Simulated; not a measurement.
## A failed many-body run on GaAs (F-43m)

What is wrong with this input for GaAs (F-43m)?

Program: an electronic-structure code. Level of theory: G0W0 on PBE, plane waves, PAW. Results are calculated unless marked as measured.

### Step 1. The starting structure

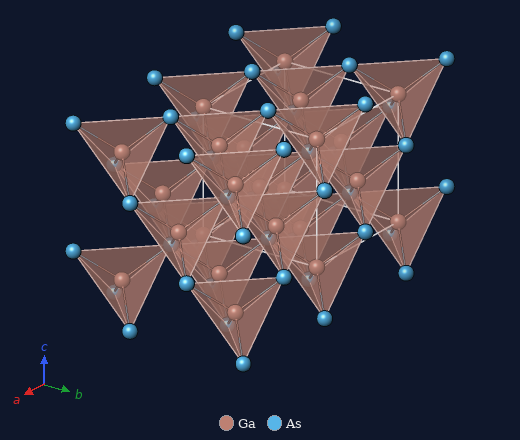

The cell as given, from a free direction (gallium pink, arsenic blue). 2×1×1 cells are drawn. This picture shows the conventional cell, with its axes. Some periodic images of atoms are drawn too.

As a file:

```cif
data_structure
_symmetry_space_group_name_H-M 'F-43m'
_symmetry_Int_Tables_number 216
_cell_length_a 5.6537
_cell_length_b 5.6537
_cell_length_c 5.6537
_cell_angle_alpha 90.000
_cell_angle_beta 90.000
_cell_angle_gamma 90.000
_cell_volume 180.72
loop_
_atom_site_label
_atom_site_type_symbol
_atom_site_symmetry_multiplicity
_atom_site_Wyckoff_symbol
_atom_site_fract_x
_atom_site_fract_y
_atom_site_fract_z
_atom_site_occupancy
Ga1 Ga 4 a 0.00000 0.00000 0.00000 1
As1 As 4 d 0.25000 0.25000 0.75000 1
```

The cell and positions come from the Crystallography Open Database and are kept as given unless a step says otherwise. The default PAW set here is soft_1. Its files were made with PBE.

### Step 2. First try

The input, input.yaml:

```yaml
crystal:
  lattice:
    - [0.0, 2.82685, 2.82685]
    - [2.82685, 0.0, 2.82685]
    - [2.82685, 2.82685, 0.0]
  atoms:
    - { symbol: Ga, position: [0.0, 0.0, 0.0] }
    - { symbol: As, position: [0.25, 0.25, 0.25] }
kpoints:
  mp_grid: { grid: [4, 4, 4] }
hamiltonian:
  xc: pbe
  pseudopotentials: { kind: paw, paw: { folder: "./paw" } }
scf:
  occupations: { method: fixed }
gw:
  n_empty_bands: 4
  ecut_chi: 40
  qp_bands: [v2, c2]
  qp_kpoints: band_edges
  screening: { model: contour_deformation }
```

Launch:

```sh
dft run input.yaml --threads 3 --pin off --max-ram 92160MiB --backend cuda --events-out ev --progress --plain --runs-dir out --devices 1 --max-vram 13GiB
```

Numbers of over 12 decimals in the logs are rounded to 6 here.

Output:

```text
GPUs: using 1 of 1 available (devices: 1).
Engine: dft, x86_64-unknown-linux-gnu
Pseudopotentials: kind: paw
Pseudopotential: Ga, paw, valence charge 13, recommended cutoff 420 eV (normal), <dir>
Pseudopotential: As, paw, valence charge 15, recommended cutoff 420 eV (normal), <dir>
Functional definition: PBE
  parameter kappa = 0.804
  parameter beta = 0.066725
  exchange = pbe_x(kappa = kappa, mu = beta*pi^2/3)
  correlation = pbe_c(beta = beta)
device memory: the entry about to start is reckoned to put 0.8 GiB on a device that reports 69.8 GiB free (of which the cap on the GPU budget leaves the run 13.0 GiB)
GPU FFT provider: cuFFT
GPU libraries: cuBLAS 13.8.2, cuFFT 12.4.0, cuSOLVER 12.3.4
Crystal: 2 atoms, lattice volume = 45.179 Å³
Basis set: ecut = 420 eV, 893 PW (Γ)
Bands: 18, of which v1, the nominal top of the filled ones, is band 14 counted from 1 (13 counted from 0)
Symmetry: 24 space group operations
Space group: F-43m (ITA 216), of the structure as read, at distance tolerance 3.6e-5 Å
k-points: 8 of 64 (time reversal used)
Non-local potential: Ga, projectors of the file, l = 0: 2, l = 1: 2, l = 2: 3, l = 3: 1
Non-local potential: As, projectors of the file, l = 0: 2, l = 1: 2, l = 2: 3, l = 3: 1
PAW form: soft (Blöchl's): semilocal exchange-correlation on the pseudo side does not see the compensation charge
PAW one-centre angular grid: Ga, 590 points (default); XC on 64 Gauss nodes
PAW one-centre angular grid: As, 590 points (default); XC on 64 Gauss nodes
Initial density: superposition of atomic densities (chi_scale 0.1, normalization cell, long waves kept (reshape's long-wave potential 0.00 eV rms))
Initial wavefunctions: pseudopotential atomic-orbital guess
GPU buffer pool allocated for 19683 grid points (all kernels)
GPU transforms: local potential and band sums: pruned to the plane-wave sphere, on 25×27×27
Functional: x = pbe(κ = 0.804, μ = 0.219515), c = pbe(β = 0.066725)
SCF iter   1: F=—  HF=-8639.764876 eV  |F-HF|=—  |Δ(HF+E_count)|=         —  Δρ=4.60e-2  dr2=5.43e-1  ethr=3.10e-3  ⟨swp⟩=4.5  Hψ=622  notcnv=0  defer=10
preconditioner: auto → none  [insulator: Δε(μ)=0.521 eV  Ē_g=15.649 eV  n_scr=14 (ndim 8)  ℏωp=23.4 eV  f_vac=0.001  ε∞_Penn≈3.2]
SCF iter   2: F=—  HF=-8639.685823 eV  |F-HF|=—  |Δ(HF+E_count)|=   7.91e-2  Δρ=1.98e-2  dr2=9.93e-2  ethr=1.94e-3  ⟨swp⟩=2.0  Hψ=229  notcnv=0  defer=11
SCF iter   3: F=—  HF=-8639.679029 eV  |F-HF|=—  |Δ(HF+E_count)|=   6.79e-3  Δρ=5.60e-3  dr2=7.02e-3  ethr=3.55e-4  ⟨swp⟩=2.2  Hψ=243  notcnv=0  defer=10
SCF iter   4: F=—  HF=-8639.672949 eV  |F-HF|=—  |Δ(HF+E_count)|=   6.08e-3  Δρ=9.07e-4  dr2=1.52e-4  ethr=2.51e-5  ⟨swp⟩=2.5  Hψ=244  notcnv=0  defer=12
SCF iter   5: F=—  HF=-8639.673057 eV  |F-HF|=—  |Δ(HF+E_count)|=   1.08e-4  Δρ=2.88e-4  dr2=2.07e-5  ethr=5.42e-7  ⟨swp⟩=2.0  Hψ=271  notcnv=0  defer=11
SCF iter   6: F=—  HF=-8639.673070 eV  |F-HF|=—  |Δ(HF+E_count)|=   1.35e-5  Δρ=7.55e-5  dr2=1.41e-6  ethr=7.40e-8  ⟨swp⟩=2.0  Hψ=261  notcnv=0  defer=8
SCF iter   7: F=-8639.673071 eV  HF=-8639.673071 eV  |F-HF|=6.45e-8  |Δ(HF+E_count)|=   4.22e-7  Δρ=1.14e-5  dr2=4.49e-8  ethr=3.57e-10  ⟨swp⟩=4.0  Hψ=685  notcnv=0
SCF 1 converged in 7 iterations: F = -8639.673071 eV  dr2 = 4.49e-8
[...]
device memory: the entry about to start is reckoned to put 1.3 GiB on a device that reports 69.5 GiB free (of which the cap on the GPU budget leaves the run 13.0 GiB)
NSCF: frozen V_eff on 8 k-points
[...]
device memory: the entry about to start is reckoned to put 0.8 GiB on a device that reports 69.5 GiB free (of which the cap on the GPU budget leaves the run 13.0 GiB)
NSCF: frozen V_eff on 8 k-points
G₀W₀ screening: q 1/8
[... further progress lines ...]
device memory: the entry about to start is reckoned to put 0.3 GiB on a device that reports 68.8 GiB free (of which the cap on the GPU budget leaves the run 13.0 GiB)
NSCF: frozen V_eff on 1 k-points
SCF converged after 7 iterations
Free energy (F): -8639.673071 eV
Harris-Foulkes:  -8639.673071 eV  (|F-HF|=6.45e-8)
Internal energy: -8639.673071 eV  (E = F + TS)
E sigma→0 (E₀):  -8639.673071 eV
Fermi energy:    7.972274 eV
--- Per-component energies (eV) ---
  E_band       = -317.846635
  E_kinetic    = 210.415325
  E_local      = -3660.124984  (includes V_loc(G=0)·N_el)
  E_nonlocal   = -485.743421
  E_hartree    = 2134.173457
  E_xc         = -133.939773
  E_vxc        = -130.045653  (∫ρ·V_xc dr)
  E_paw        = -4005.725649  (= ΣΔE_a)
  E_vpaw       = -520.686171  (= ΣTr[D̂ρ^β])
  E_aug_tail   = -0.000239  (compensation charges beyond the density's cutoff)
  E_ewald      = -2698.727786
  E_smearing   = -0.000000  (= −TS)
  E_closure    = 0.000000  (closes the sum)
  Σ components = -8639.673071   (vs F -8639.673071, Δ=0.00e0)
--- Band table (eV; the first three rows and the last of 8) ---
  k-point 0: bands = [... 10 lower, -4.7569, 7.9723, 7.9723, 7.9723, 8.4793, 11.6785, 11.6785, 11.6785]
  k-point 1: bands = [... 10 lower, -4.0637, 3.8250, 7.2901, 7.2901, 9.4073, 12.5477, 12.5477, 13.9238]
  k-point 2: bands = [... 10 lower, -2.9882, 1.3203, 6.8251, 6.8251, 8.9575, 12.5878, 12.5878, 15.7167]
  k-point 7: bands = [... 10 lower, -2.1869, 1.3227, 4.4292, 4.6184, 12.5822, 12.6837, 13.3590, 14.0055]
--- G₀W₀: contour deformation, 7 samples at zero and on the imaginary axis and 2 off it, 64 q-points, 4 empty bands' worth ---
  eigenvalues of the whole cell's RPA ε∞ on this k-mesh (on a slab, of 1 + 4πα/V) = 142.0556, 142.0556, 142.0556; static W/v taken at q = 0 is 0.007039
  gw.qp_kpoints: band_edges: 6 of 8 stored k-points solved, in 2 passes; an edge of the gap read off the rows below is read off those points alone
    valence top: of the k-points left out ik 5 came nearest to being solved in a further pass, in band 14 (counted from 1, as in the quasiparticle table): it holds the edge there only if its correction is more favourable than any solved in that band by at least 1.226 eV; those differ by 0.362 eV
    conduction bottom: of the k-points left out ik 5 came nearest to being solved in a further pass, in band 15 (counted from 1, as in the quasiparticle table): it holds the edge there only if its correction is more favourable than any solved in that band by at least 1.268 eV; those differ by 1.011 eV
  `?` marks the rows in doubt; gw_qp.tsv's column doubts and the gw_qp event give each row's grounds
    ik  band        ε_KS         Σx   Σc(E_QP)       V_xc       Z   E_QP_lin       E_QP  E_QP is
     0    13      7.9723   -17.1616     2.6308   -15.3223  0.7793     8.7501     8.7637  root
     0    14      7.9723   -17.1616     2.6308   -15.3223  0.7793     8.7501     8.7637  root
     0    15      8.4793   -11.6241    -2.4796   -16.0509  0.7851    10.3388    10.4265  root
     0    16     11.6785    -7.7325    -2.7738   -12.1841  0.7767    13.2607    13.3563  root
     1    13      7.2901   -16.6131     2.6973   -14.6082  0.7711     7.9708     7.9825  root
     1    14      7.2901   -16.6131     2.6973   -14.6082  0.7711     7.9708     7.9825  root
     1    15      9.4073    -9.5859    -2.5118   -13.8137  0.7854    11.0226    11.1233  root ?
     1    16     12.5477    -7.8020    -2.9367   -12.4777  0.7771    14.2023    14.2867  root
     2    13      6.8251   -16.4951     2.8345   -14.2792  0.7647     7.4336     7.4437  root
     2    14      6.8251   -16.4951     2.8345   -14.2792  0.7647     7.4336     7.4437  root
     2    15      8.9575    -9.5721    -2.4664   -13.6501  0.7868    10.4548    10.5692  root ?
     2    16     12.5878    -7.2665    -2.8840   -11.8615  0.7726    14.1752    14.2987  root ?
     3    13      6.2742   -15.9982     2.8845   -13.6659  0.7540     6.8169     6.8264  root
     3    14      6.2742   -15.9982     2.8845   -13.6659  0.7540     6.8169     6.8264  root
     3    15      9.9347    -7.5989    -2.5371   -11.5607  0.7885    11.2381    11.3593  root ?
     3    16     11.2282    -8.5784    -2.7193   -13.0116  0.7748    12.8311    12.9421  root ?
     4    13      4.7283   -15.3370     3.1267   -12.5788  0.7305     5.0939     5.0968  root
     4    14      5.9248   -15.9791     3.0103   -13.4708  0.7485     6.4189     6.4268  root
     4    15     10.1588    -7.8268    -2.5765   -11.8432  0.7881    11.4784    11.5988  root ?
     4    16     12.6627    -8.3408    -3.0531   -13.2318  0.7905    14.4715    14.5006  root
     6    13      5.2848   -15.7949     3.2121   -13.0122  0.7344     5.7078     5.7142  root
     6    14      5.2848   -15.7949     3.2121   -13.0122  0.7344     5.7078     5.7142  root
     6    15      9.4175    -6.7456    -2.7626   -10.4445  0.7941    10.4265    10.3538  root ?
     6    16      9.6179    -8.0198    -2.4655   -11.8818  0.7905    10.8931    11.0144  root ?
```

Wall time 12 s (1 × NVIDIA H100 80GB HBM3 (shared by 6 runs) with 3 threads of AMD EPYC 7R13 (Zen 3), shared host); peak memory 1 GiB.

The column dr2 measures how far the density is from self-consistency, as an energy; F and HF (Harris–Foulkes) agree once it is small.

Q: What is the fault?

The run ended normally, though the input holds a fault or crude settings.

The fault: four empty bands in G0W0. The sums over empty states are cut off almost at the gap, so screening and correlation are far from complete.

It printed a gap of 1.59 eV, which is an artefact of the settings.

### Step 3. A better input

G0W0 replaces the xc potential by the self-energy, built once from these orbitals. Only a window of levels is corrected, while the sums run over the empty bands that the input names.

Changes to input.yaml since step 2:

```diff
@@ -9,3 +9,3 @@
 kpoints:
-  mp_grid: { grid: [4, 4, 4] }
+  mp_grid: { grid: [6, 6, 6] }
 hamiltonian:
@@ -16,4 +16,4 @@
 gw:
-  n_empty_bands: 4
-  ecut_chi: 40
+  n_empty_bands: 134
+  ecut_chi: 120
   qp_bands: [v2, c2]
```

Output:

```text
GPUs: using 1 of 1 available (devices: 1).
[...]
GPU FFT provider: cuFFT
GPU libraries: cuBLAS 13.8.2, cuFFT 12.4.0, cuSOLVER 12.3.4
Crystal: 2 atoms, lattice volume = 45.179 Å³
Basis set: ecut = 420 eV, 893 PW (Γ)
Bands: 18, of which v1, the nominal top of the filled ones, is band 14 counted from 1 (13 counted from 0)
Symmetry: 24 space group operations
[...]
k-points: 16 of 216 (time reversal used)
[...]
GPU buffer pool allocated for 19683 grid points (all kernels)
[...]
SCF iter   1: F=—  HF=-8639.912317 eV  |F-HF|=—  |Δ(HF+E_count)|=         —  Δρ=4.43e-2  dr2=4.96e-1  ethr=3.10e-3  ⟨swp⟩=4.5  Hψ=1239  notcnv=0  defer=24
[...]
SCF iter   7: F=-8639.826293 eV  HF=-8639.826293 eV  |F-HF|=1.51e-8  |Δ(HF+E_count)|=   6.87e-8  Δρ=1.05e-5  dr2=3.92e-8  ethr=3.57e-10  ⟨swp⟩=4.2  Hψ=1320  notcnv=0
SCF 1 converged in 7 iterations: F = -8639.826293 eV  dr2 = 3.92e-8
[...]
0    13      7.9331   -16.8657     1.0864   -15.3218  0.7492     7.4558     7.4755  root
     0    14      7.9331   -16.8657     1.0864   -15.3218  0.7492     7.4558     7.4755  root
     0    15      8.4491   -12.0394    -3.6950   -16.0455  0.7607     8.7661     8.7602  root
     0    16     11.6676    -7.8370    -4.2899   -12.1900  0.7452    11.7309    11.7307  root
     1    13      7.5527   -16.5279     1.1818   -14.8767  0.7470     7.0611     7.0833  root
     1    14      7.5527   -16.5279     1.1818   -14.8767  0.7470     7.0611     7.0833  root
     1    15      9.5664   -10.4272    -3.7865   -14.3934  0.7566     9.7478     9.7462  root
     1    16     12.2146    -7.9984    -4.4533   -12.5239  0.7390    12.2871    12.2868  root
[...]
12    13      5.2564   -15.6704     2.0971   -13.0194  0.7208     4.6745     4.7025  root
    12    14      5.2564   -15.6704     2.0971   -13.0194  0.7208     4.6745     4.7025  root
    12    15      9.3994    -6.8910    -3.7166   -10.4650  0.7675     9.2578     9.2569  root
    12    16      9.5941    -8.1810    -3.7542   -11.9072  0.7615     9.5661     9.5661  root
[key lines of the parts left out:]
SCF converged after 7 iterations
Free energy (F): -8639.826293 eV
Fermi energy:    7.933069 eV
```

Elapsed: 22 s, on 1 × NVIDIA H100 80GB HBM3 (shared by 6 runs) with 3 threads; peak memory 1.1 GiB; 12 s of CPU time.

Numbers from this step:

| Quantity | Value |
| --- | --- |
| bands summed | 148 |
| RPA ε∞ on this mesh (eigenvalues) | 50.11, 50.11, 50.11 |
| plane waves in the screening matrix | 137 |
| q-points in the mesh | 216 |
| G0W0 gap on the mesh | 1.285 eV |
| k of the valence top | 0, 0, 0 |
| k of the conduction bottom | 0, 0, 0 |
| starting gap on the mesh | 0.5160 eV |
| Z at the valence top | 0.7492 |
| Z at the conduction bottom | 0.7607 |
| least direct G0W0 gap on the computed points | 1.285 eV |

The gap on the mesh goes from 0.52 eV to 1.28 eV, a correction of +0.77 eV. Between the two edge states, bare exchange in place of the xc potential would open the gap by 5.55 eV, and correlation takes back 4.78 eV.

### Step 4. What came out

| Quantity | Value |
| --- | --- |
| first try | converged after 12 s |
| better run | G0W0 gap on the mesh 1.28 eV (6×6×6 mesh, 134 empty bands, screening to 120 eV) |

The second run differs in: mesh, empty bands and screening cutoff (eV). Bands and cutoff are finite, so the gap is not at the basis limit. The miss can reach some tenths of an eV and take either sign; the mesh is an error of its own. The 6×6×6 mesh is coarse for this cell (its supercell is 24 Å along the shortest edge). The RPA ε∞ on it, from the PBE start, is 50.11; such meshes misread the long-range screening, most where the gap is narrow. The RPA ε∞ on this mesh reaches over 25; with a narrow direct gap a coarse mesh can overstate it, and the correction is then too small. The many-body steps are scalar-relativistic: spin-orbit coupling is not in them.

[Paths, hosts, dates, memory and timing lines, banners, echoed tables and standing remarks are left out of the program output.]

[Logs are printed without paths, hosts, clocks, repeated set-up lines and the standing remarks that a program may print on its own settings, such as how far it seeks lower states.]

[Runs of the session that timed out or met a known fault of the program may be left out.]

[Cells called generated may have been cut or substituted from an entry of the Crystallography Open Database or the Materials Project.]

[Hosts, paths, dates, database ids (printed as entryN), source tags and the programs' standing remarks are cut or masked in the printed files.]
